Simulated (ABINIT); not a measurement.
# BN: shift of the fundamental gap against temperature, fitted and tested on a withheld row

System: BN, 1 B and 1 N in the cell, space group F-43m. Cell as run: a = 2.564, b = 2.564, c = 2.564 Å, angles 60.0, 60.0, 60.0°, 2 atoms. From the study “Zero-point renormalisation of the gap of BN by perturbation theory”.

Method: DFT LDA, scalar-relativistic, plane waves, PseudoDojo norm-conserving pseudopotentials (ABINIT 10.8.3). Settings shared by all rows: cutoff 42 Ha, 32×32×32 k-mesh, fixed occupations, 4×4×4 q-mesh, fine mesh 32×32×32, 14 bands, sternheimer 1, zcut 0.01 eV, froehlich correction on. The Fröhlich pole makes the plain sum converge as a + b/N at large N. The last two meshes, N = 24 and 32, extrapolate to a = -402 meV, against -402 meV with the analytic term on the densest mesh; coarser meshes do not yet follow the law. Without the analytic Fröhlich term at the zone centre the densest mesh gives -366 meV against -402 meV with it. The difference is the size of the analytic term on this mesh.

Non-adiabatic Allen-Heine-Cardona theory, fixed cell.

Computed values, one withheld:

```tsv
temperature (K)	shift of the fundamental gap (meV)
0	-402
100	-402
200	-405
300	-413
400	-429
500	-453
600	?
700	-516
800	-554
```

Fit the rows given and predict the shift of the fundamental gap at temperature = 600 K.

**Law.** In a one-oscillator model the gap shift follows the Bose–Einstein number n = 1/(exp(Θ/T) − 1). A scan over Θ on the fitted rows gives the least misfit at Θ = 1250 K, and the rest is a straight line in n. In symbols, ΔE = c0 + c1 n, with shift of the fundamental gap in meV.

**Fit.** Least squares on 8 rows: the means are 0.0774659 for n and -446.75 for the value; the sums about the means are Sxx = 0.07327 and Sxy = -41.5246. So c1 = Sxy/Sxx = -566.73 and c0 = -446.75 − c1 × 0.0774659 = -402.85.

```tsv
temperature (K)	n	computed	fit	computed − fit
0	0	-402	-402.9	0.9
100	3.727e-6	-402	-402.9	0.9
200	0.0019342	-405	-403.9	-1.1
300	0.015748	-413	-411.8	-1.2
400	0.045956	-429	-428.9	-0.1
500	0.089425	-453	-453.5	0.5
700	0.20146	-516	-517.0	1.0
800	0.2652	-554	-553.1	-0.9
```

An adiabatic single oscillator would have c0 = c1/2 = -283 meV; the fit has c0 = -403 meV. The two need not agree: several modes take part, and in a polar crystal a non-adiabatic part adds to the shift at all temperatures.

**Prediction.** At temperature = 600 K, n = 0.14222, so the law predicts -483.5 meV. The computed value is -482 meV, 1.5 above the prediction (0.3 % of it). The row lies between fitted rows, so this is an interpolation. The miss is 1.7 times the rms residual of the fit, 0.9.

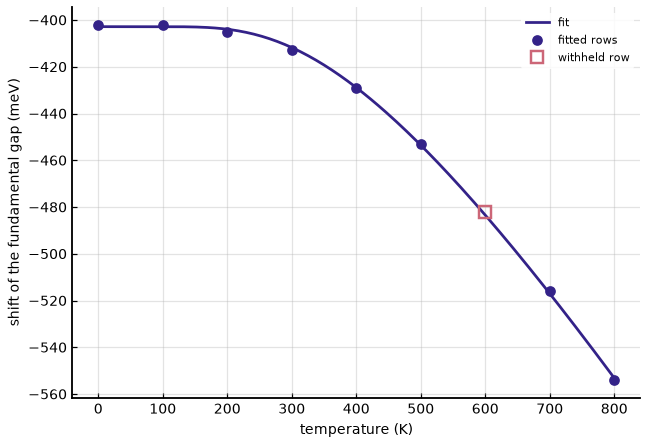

The rows, the fitted law and the withheld row.

Wall times in the study that this comes from, which may hold more runs than are used here (ABINIT, LDA, BN, 2 atoms, cutoff 42 Ha, q-mesh 4×4×4), all on 5 MPI ranks of Intel Xeon at 2.80GHz (Skylake/Cascade Lake), shared host:

| run | k-mesh | dense mesh | wall time |
| --- | --- | --- | --- |
| phonons and first-order potentials by linear response | 8×8×8 | – | 18 min |
| electron-phonon self-energy | 32×32×32 | 32×32×32 | 2 min |

Each time is that of one step. Some steps read the files of earlier runs, which need not all be listed here.

[Launcher and loader lines and one remark on files are left out of these logs.]

[Logs are printed without paths, hosts, clocks, repeated set-up lines and the standing remarks that a program may print on its own settings, such as how far it seeks lower states.]

[Hosts, paths, dates, database ids (printed as entryN), source tags and the programs' standing remarks are cut or masked in the printed files.]
